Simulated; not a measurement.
# MnAu: crystal structure

MnAu, cubic, space group Pm3̄m (No. 221), a = 3.138 Å. The picture shows the structure after relaxing cell and atoms with PBEsol.

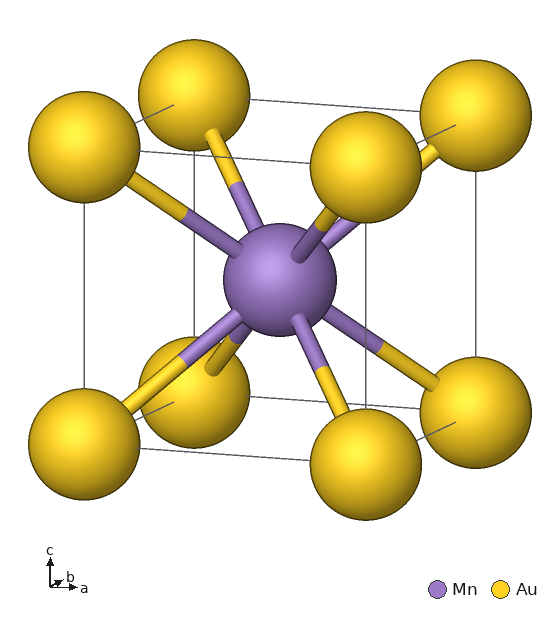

An atom on a face belongs half to this cell, one on an edge a quarter and one at a corner an eighth, since the neighbouring cells share it. That gives:

| element | place | drawn | share of each | atoms |
| --- | --- | --- | --- | --- |
| Mn | inside | 1 | 1 | 1 |
| Au | at a corner | 8 | 1/8 | 1 |

So the cell holds 1 Mn and 1 Au, which is one formula unit of MnAu.

Its volume is 30.90 Å³ and the atoms in it weigh 251.90 u, so the density is 251.90 × 1.6605 / 30.90 = 13.54 g/cm³.

The structure is taken as given: this run doesn't tell whether it is the form that the compound takes at room conditions.

The run (cell relaxation, PBEsol, spin-polarised, MnAu, 4 atoms, k-mesh 14×14×14, cutoff 420 eV) took 36 s on 4 threads of Arm Neoverse V1, shared host.
